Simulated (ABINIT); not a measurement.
AlSn: phonon calculation (part 1 of 2)

- system: AlSn (P1, 2 atoms in the cell)
- method: Kohn-Sham DFT of a periodic cell, LDA, HGH LDA, no spin polarisation (ABINIT 10.8.3)

The structure derives from a Materials Project entry.

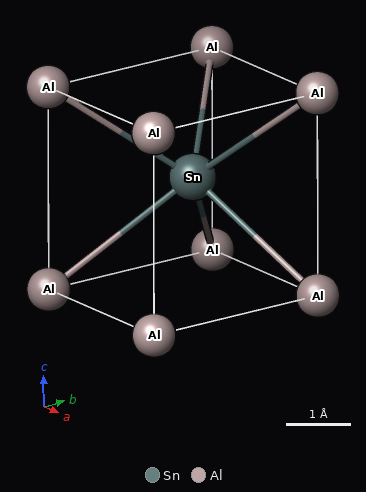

Figure 1. The input geometry (ball-and-stick view of the cell of the calculation, seen slightly off an axis). An atom can appear more than once, as a periodic image. Near neighbours in the periodic cell (some may lie outside the picture): Sn has 6 Al at 2.92 to 2.95 Å and 2 Sn at 3.23 Å; Al has 6 Sn at 2.92 to 2.95 Å.

### Input file
```
ndtset 2

pp_dirpath "./"
pseudos "Sn.hgh, Al.hgh"

acell 3*1.0
rprim
     8.0449363886     0.0369006820    -0.0257324006
    -3.9905119807     6.9230003192     0.0201047962
    -0.0202692024     0.0065838058     6.0994331077
ntypat 2
znucl 50 13
natom 2
typat 1 2
chkprim 0
chksymtnons 0
tolsym 1.0e-6
xred
            1/3            2/3            1/2
            0.0            0.0            0.0

ecut 14.0

ngkpt 8 8 10
nshiftk 1
shiftk 0.0 0.0 0.0

ixc 7

nband 12
occopt 7
tsmear 0.00734986

nstep 80

prteig 0
prtebands 0
prtwf 0
prtden 0
prtpot 0

kptopt1 1
tolvrs1 1.0e-15
prtwf1 1
tolwfr1 1.0e-14
nbdbuf1 4
nline1 6

rfphon2 1
rfatpol2 1 2
rfdir2 1 1 1
getwfk2 1
kptopt2 2
nqpt2 1
qpt2 0.0 0.0 0.0
tolvrs2 1.0e-8
```

### File mrgddb.in
```
merged_DDB
AlSn
2
runo_DS1_DDB
runo_DS2_DDB
```

### File anaddb.abi
```
ddb_filepath "merged_DDB"
output_file "anaddb.abo"
outdata_prefix "ana"
asr 2
chneut 0
dipdip 0
dieflag 0
enunit 0
eivec 1
nph1l 1
qph1l 0.0 0.0 0.0 1.0
```

Machine: 1 thread of Intel Xeon @ 2.50GHz (Skylake/Cascade Lake), 32 GiB of memory available, shared host.

Launch command:
```bash
abinit run.abi > log 2>&1
mrgddb < mrgddb.in > mrgddb.log 2>&1
anaddb anaddb.abi > anaddb.log 2>&1
```

### The program's output
```
.Version 10.8.3 of ABINIT
 DATASET    1 : space group P1 (#  1); Bravais aP (primitive triclinic)
================================================================================
 Values of the parameters that define the memory need for DATASET  1.
     intxc =       0    ionmov =       0      iscf =       7    lmnmax =       6
     lnmax =       6     mgfft =      30  mpssoang =       3    mqgrid =    3001
     natom =       2  nloc_mem =       1    nspden =       1   nspinor =       1
    nsppol =       1      nsym =       1    n1xccc =       0    ntypat =       2
    occopt =       7   xclevel =       1
       mpw =         871          nfft =       21600          nkpt =         324
================================================================================
================================================================================

 DATASET    2 : space group P1 (#  1); Bravais aP (primitive triclinic)
================================================================================
 Values of the parameters that define the memory need for DATASET  2 (RF).
     intxc =       0      iscf =       7    lmnmax =       6     lnmax =       6
     mgfft =      30  mpssoang =       3    mqgrid =    3001     natom =       2
  nloc_mem =       1    nspden =       1   nspinor =       1    nsppol =       1
      nsym =       1    n1xccc =       0    ntypat =       2    occopt =       7
   xclevel =       1
      nfft =       21600          nkpt =         324
================================================================================
================================================================================

--------------------------------------------------------------------------------
------------- Echo of variables that govern the present computation ------------
--------------------------------------------------------------------------------
 -outvars: echo values of preprocessed input variables --------
            acell      1.0000000000E+00  1.0000000000E+00  1.0000000000E+00 Bohr
              amu      1.18710000E+02  2.69815390E+01
          chkprim           0
      chksymtnons           0
             ecut      1.40000000E+01 Hartree
           getwfk1          0
           getwfk2          1
                       outvar_i_n : Printing only first  50 k-points.
              ixc           7
           jdtset        1    2
                       outvar_i_n : Printing only first  50 k-points.
           kptopt1          1
           kptopt2          2
         kptrlatt        8    0    0      0    8    0      0    0   10
          kptrlen      6.09947034E+01
            natom           2
            nband          12
           nbdbuf1          4
           nbdbuf2          2
           ndtset           2
            ngfft          30      30      24
             nkpt         324
            nline1          6
            nline2          4
             nqpt1          0
             nqpt2          1
            nstep          80
             nsym           1
           ntypat           2
                       prtocc : prtvol=0, do not print more k-points.
           occopt           7
        optdriver1          0
        optdriver2          1
           prtden           0
        prtebands           0
           prteig           0
            prtwf1          1
            prtwf2          0
           rfphon1          0
           rfphon2          1
            rprim      8.0449363886E+00  3.6900682000E-02 -2.5732400600E-02
                      -3.9905119807E+00  6.9230003192E+00  2.0104796200E-02
                      -2.0269202400E-02  6.5838058000E-03  6.0994331077E+00
          spgroup           1
           tolsym      1.00000000E-06
           tolvrs1     1.00000000E-15
           tolvrs2     1.00000000E-08
           tolwfr1     1.00000000E-14
           tolwfr2     0.00000000E+00
           tsmear      7.34986000E-03 Hartree
            typat      1  2
                       outvars : Printing only first  50 k-points.
           xangst      5.9106666553E-03  2.4505803317E+00  1.6163941656E+00
                       0.0000000000E+00  0.0000000000E+00  0.0000000000E+00
            xcart      1.1169541200E-02  4.6309256764E+00  3.0545422845E+00
                       0.0000000000E+00  0.0000000000E+00  0.0000000000E+00
             xred      3.3333333333E-01  6.6666666667E-01  5.0000000000E-01
                       0.0000000000E+00  0.0000000000E+00  0.0000000000E+00
            znucl       50.00000   13.00000

================================================================================

 chkinp: Checking input parameters for consistency, jdtset=   1.

 chkinp: Checking input parameters for consistency, jdtset=   2.

================================================================================
== DATASET  1 ==================================================================

--- !DatasetInfo
iteration_state: {dtset: 1, }
dimensions: {natom: 2, nkpt: 324, mband: 12, nsppol: 1, nspinor: 1, nspden: 1, mpw: 871, }
cutoff_energies: {ecut:  14.0, pawecutdg:  -1.0, }
electrons: {nelect:   7.00000000E+00, charge:   0.00000000E+00, occopt:   7.00000000E+00, tsmear:   7.34986000E-03, }
meta: {optdriver: 0, ionmov: 0, optcell: 0, iscf: 7, paral_kgb: 0, }
...

 Exchange-correlation functional for the present dataset will be:
  LDA: Perdew-Wang 92 LSD fit to Ceperley-Alder data - ixc=7
  J.P.Perdew and Y.Wang, PRB 45, 13244 (1992)

 Real(R)+Recip(G) space primitive vectors, cartesian coordinates (Bohr,Bohr^-1):
 R(1)=  8.0449364  0.0369007 -0.0257324  G(1)=  0.1239751  0.0714600  0.0003349
 R(2)= -3.9905120  6.9230003  0.0201048  G(2)= -0.0006613  0.1440653 -0.0001577
 R(3)= -0.0202692  0.0065838  6.0994331  G(3)=  0.0005252 -0.0001734  0.1639516
 Unit cell volume ucvol=  3.4060266E+02 bohr^3
 Angles (23,13,12)=  8.97071783E+01  9.03733774E+01  1.19697193E+02 degrees

 getcut: wavevector=  0.0000  0.0000  0.0000  ngfft=  30  30  24
         ecut(hartree)=     14.000   => boxcut(ratio)=   2.21493

 getcut : COMMENT -
  Note that boxcut > 2.2 ; recall that boxcut=Gcut(box)/Gcut(sphere) = 2
  is sufficient for exact treatment of convolution.
  Such a large boxcut is a waste : you could raise ecut
  e.g. ecut=   17.170698 Hartrees makes boxcut=2

--- Pseudopotential description ------------------------------------------------
- pspini: atom type   1  psp file is ./Sn.hgh
  50.00000   4.00000     10605                znucl, zion, pspdat
    3    1    2    0      2001   0.00000      pspcod,pspxc,lmax,lloc,mmax,r2well

 pspatm : COMMENT -
  the projectors are not normalized,
  so that the KB energies are not consistent with
  definition in PRB44, 8503 (1991).
  However, this does not influence the results obtained hereafter.

- pspini: atom type   2  psp file is ./Al.hgh
  13.00000   3.00000     10605                znucl, zion, pspdat
    3    1    1    0      2001   0.00000      pspcod,pspxc,lmax,lloc,mmax,r2well

 pspatm : COMMENT -
  the projectors are not normalized,
  so that the KB energies are not consistent with
  definition in PRB44, 8503 (1991).
  However, this does not influence the results obtained hereafter.

   1.18376733E+02                                ecore*ucvol(ha*bohr**3)
--------------------------------------------------------------------------------

================================================================================

--- !BeginCycle
iteration_state: {dtset: 1, }
solver: {iscf: 7, nstep: 80, nline: 6, wfoptalg: 0, }
tolerances: {tolwfr: 1.00E-14, tolvrs: 1.00E-15, }
...

     iter   Etot(hartree)      deltaE(h)  residm     vres2
 ETOT  1  -5.6498506059007    -5.650E+00 5.913E-03 5.555E+00
 ETOT  2  -5.6542242449006    -4.374E-03 1.179E-07 3.389E-01
 ETOT  3  -5.6542842781102    -6.003E-05 3.542E-06 1.628E-02
 ETOT  4  -5.6542875838725    -3.306E-06 3.416E-07 2.438E-04
 ETOT  5  -5.6542876251027    -4.123E-08 5.324E-09 2.327E-06
 ETOT  6  -5.6542876254442    -3.415E-10 4.722E-11 9.955E-09
 ETOT  7  -5.6542876254459    -1.733E-12 8.081E-14 7.096E-11
 ETOT  8  -5.6542876254459    -1.599E-14 9.765E-15 1.248E-12
 ETOT  9  -5.6542876254459     6.217E-15 9.947E-15 1.498E-14
 ETOT 10  -5.6542876254459     0.000E+00 9.972E-15 3.415E-16

 At SCF step   10  max residual=  9.97E-15 < tolwfr=  1.00E-14 AND vres2   =  3.41E-16 < tolvrs=  1.00E-15 =>converged.

 Cartesian components of stress tensor (hartree/bohr^3)
  sigma(1 1)=  1.22703063E-04  sigma(3 2)=  6.13830895E-07
  sigma(2 2)=  1.14507613E-04  sigma(3 1)= -1.60425915E-06
  sigma(3 3)=  1.50999644E-04  sigma(2 1)=  1.04279619E-05

--- !ResultsGS
iteration_state: {dtset: 1, }
comment   : Summary of ground state results
lattice_vectors:
- [  8.0449364,   0.0369007,  -0.0257324, ]
- [ -3.9905120,   6.9230003,   0.0201048, ]
- [ -0.0202692,   0.0065838,   6.0994331, ]
lattice_lengths: [   8.04506,    7.99078,    6.09947, ]
lattice_angles: [ 89.707,  90.373, 119.697, ] # degrees, (23, 13, 12)
lattice_volume:   3.4060266E+02
convergence: {deltae:  0.000E+00, res2:  3.415E-16, residm:  9.972E-15, diffor: null, }
etotal    :  -5.65428763E+00
entropy   :   0.00000000E+00
fermie    :   1.44010417E-01
cartesian_stress_tensor: # hartree/bohr^3
- [  1.22703063E-04,   1.04279619E-05,  -1.60425915E-06, ]
- [  1.04279619E-05,   1.14507613E-04,   6.13830895E-07, ]
- [ -1.60425915E-06,   6.13830895E-07,   1.50999644E-04, ]
pressure_GPa:  -3.8072E+00
xred      :
- [  3.3333E-01,   6.6667E-01,   5.0000E-01, Sn]
- [  0.0000E+00,   0.0000E+00,   0.0000E+00, Al]
cartesian_forces: # hartree/bohr
- [  5.31515607E-04,   2.08132852E-04,   1.50589888E-05, ]
- [ -5.31515607E-04,  -2.08132852E-04,  -1.50589888E-05, ]
force_length_stats: {min:   5.71012169E-04, max:   5.71012169E-04, mean:   5.71012169E-04, }
...

 Integrated electronic density in atomic spheres:
 ------------------------------------------------
 Atom  Sphere_radius  Integrated_density
    1        2.00000          1.04002591
    2        2.00000          0.82786264
================================================================================

 ----iterations are completed or convergence reached----

 Mean square residual over all n,k,spin=   25.899E-16; max=  99.719E-16
 reduced coordinates (array xred) for    2 atoms
       0.333333333333      0.666666666667      0.500000000000
       0.000000000000      0.000000000000      0.000000000000
 rms dE/dt=  2.5044E-03; max dE/dt=  4.2833E-03; dE/dt below (all hartree)
    1      -0.004283298452      0.000679815129     -0.000082448448
    2       0.004283305525     -0.000679810554      0.000082447960

 cartesian coordinates (angstrom) at end:
    1      0.00591066665527     2.45058033165630     1.61639416557395
    2      0.00000000000000     0.00000000000000     0.00000000000000

 cartesian forces (hartree/bohr) at end:
    1      0.00053151560705     0.00020813285166     0.00001505898882
    2     -0.00053151560705    -0.00020813285166    -0.00001505898882
 frms,max,avg= 3.2967403E-04 5.3151561E-04  -4.368E-10 -5.823E-10  3.919E-11 h/b

 cartesian forces (eV/Angstrom) at end:
    1      0.02733163142914     0.01070262154924     0.00077436433961
    2     -0.02733163142914    -0.01070262154924    -0.00077436433961
 frms,max,avg= 1.6952520E-02 2.7331631E-02  -2.246E-08 -2.994E-08  2.015E-09 e/A
 length scales=  1.000000000000  1.000000000000  1.000000000000 bohr
              =  0.529177210544  0.529177210544  0.529177210544 angstroms
 Fermi (or HOMO) energy (hartree) =   0.14401   Average Vxc (hartree)=  -0.30865
 Eigenvalues (hartree) for nkpt= 324  k points:
 kpt#   1, nband= 12, wtk=  0.00156, kpt=  0.0000  0.0000  0.0000 (reduced coord)
  -0.24403    0.12408    0.12593    0.15146    0.25015    0.25378    0.26179    0.34956
   0.37874    0.57006    0.63923    0.64064
      occupation numbers for kpt#   1
   2.00000    1.99987    1.99950    0.15152    0.00000    0.00000    0.00000    0.00000
   0.00000    0.00000    0.00000    0.00000
 prteigrs : prtvol=0 or 1, do not print more k-points.

--- !EnergyTerms
iteration_state     : {dtset: 1, }
comment             : Components of total free energy in Hartree
kinetic             :  1.98644958522196E+00
hartree             :  1.90555410572548E-01
xc                  : -1.79626542072998E+00
Ewald energy        : -6.24453327283139E+00
psp_core            :  3.47550814219353E-01
local_psp           : -6.34176455367645E-01
non_local_psp       :  4.96583400569236E-01
internal            : -5.65383593834591E+00
'-kT*entropy'       : -4.51687100005505E-04
total_energy        : -5.65428762544592E+00
total_energy_eV     : -1.53861004521880E+02
band_energy         : -1.10558724320670E-01
...

 Cartesian components of stress tensor (hartree/bohr^3)
  sigma(1 1)=  1.22703063E-04  sigma(3 2)=  6.13830895E-07
  sigma(2 2)=  1.14507613E-04  sigma(3 1)= -1.60425915E-06
  sigma(3 3)=  1.50999644E-04  sigma(2 1)=  1.04279619E-05

-Cartesian components of stress tensor (GPa)         [Pressure= -3.8072E+00 GPa]
- sigma(1 1)=  3.61004874E+00  sigma(3 2)=  1.80595284E-02
- sigma(2 2)=  3.36893030E+00  sigma(3 1)= -4.71989339E-02
- sigma(3 3)=  4.44256290E+00  sigma(2 1)=  3.06801231E-01

================================================================================
== DATASET  2 ==================================================================

--- !DatasetInfo
iteration_state: {dtset: 2, }
dimensions: {natom: 2, nkpt: 324, mband: 12, nsppol: 1, nspinor: 1, nspden: 1, mpw: 875, }
cutoff_energies: {ecut:  14.0, pawecutdg:  -1.0, }
electrons: {nelect:   7.00000000E+00, charge:   0.00000000E+00, occopt:   7.00000000E+00, tsmear:   7.34986000E-03, }
meta: {optdriver: 1, rfphon: 1, }
...

 mkfilename : getwfk/=0, take file _WFK from output of DATASET   1.

 Exchange-correlation functional for the present dataset will be:
  LDA: Perdew-Wang 92 LSD fit to Ceperley-Alder data - ixc=7
  J.P.Perdew and Y.Wang, PRB 45, 13244 (1992)

 Real(R)+Recip(G) space primitive vectors, cartesian coordinates (Bohr,Bohr^-1):
 R(1)=  8.0449364  0.0369007 -0.0257324  G(1)=  0.1239751  0.0714600  0.0003349
 R(2)= -3.9905120  6.9230003  0.0201048  G(2)= -0.0006613  0.1440653 -0.0001577
 R(3)= -0.0202692  0.0065838  6.0994331  G(3)=  0.0005252 -0.0001734  0.1639516
 Unit cell volume ucvol=  3.4060266E+02 bohr^3
 Angles (23,13,12)=  8.97071783E+01  9.03733774E+01  1.19697193E+02 degrees
 setup1 : take into account q-point for computing boxcut.

 getcut: wavevector=  0.0000  0.0000  0.0000  ngfft=  30  30  24
         ecut(hartree)=     14.000   => boxcut(ratio)=   2.21493

 getcut : COMMENT -
  Note that boxcut > 2.2 ; recall that boxcut=Gcut(box)/Gcut(sphere) = 2
  is sufficient for exact treatment of convolution.
  Such a large boxcut is a waste : you could raise ecut
  e.g. ecut=   17.170698 Hartrees makes boxcut=2

--------------------------------------------------------------------------------

 ==>  initialize data related to q vector <==

 The list of irreducible perturbations for this q vector is:
    1)    idir= 1    ipert=   1
    2)    idir= 2    ipert=   1
    3)    idir= 3    ipert=   1
    4)    idir= 1    ipert=   2
    5)    idir= 2    ipert=   2
    6)    idir= 3    ipert=   2

================================================================================
```

The LDA phonon run behind this needed 12 min of wall time on one thread of Intel Xeon Platinum 8259CL (Skylake/Cascade Lake). The machine was shared with other jobs, which can slow a run.
